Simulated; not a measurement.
# Structure of ZnSiAs₂

ZnSiAs₂ (space group I4̄2d, No. 122), with a = 5.586 Å and c = 10.914 Å. The picture shows the structure after relaxing cell and atoms with PBEsol.

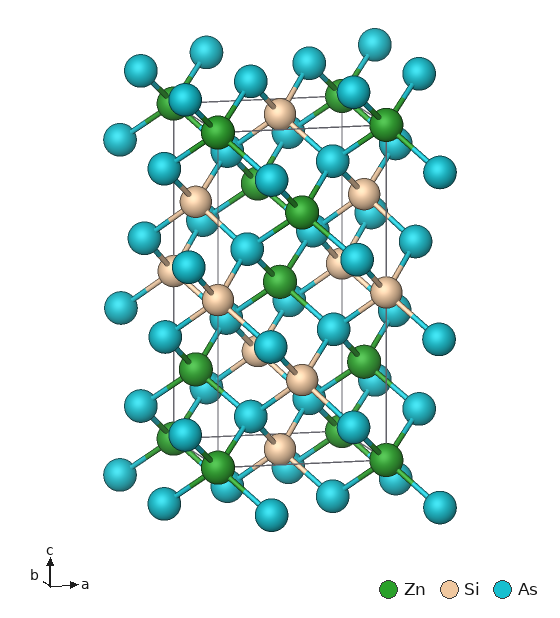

Thin lines mark the conventional cell. Atoms beyond the cell are drawn where they complete the neighbours of those inside.

Around each Zn lie four As, at the corners of a tetrahedron, 2.44 Å away. Each Si has four As neighbours, 2.37 Å away, at the corners of a regular tetrahedron. The ZnAs₄ tetrahedra share corners with one another. The SiAs₄ tetrahedra share corners with one another. Each As is bound to two Si and two Zn. Taken together, the bonds run through the whole crystal in three dimensions.

With 4 formula units in a cell of 340.5 Å³ the density is 4.75 g/cm³. The run says nothing on whether this crystal structure is the stable one.

The run (cell relaxation, PBEsol, ZnSiAs2, 8 atoms, k-mesh 6×6×6, cutoff 420 eV) took 15 s on 8 threads of Arm Neoverse V2, shared host.
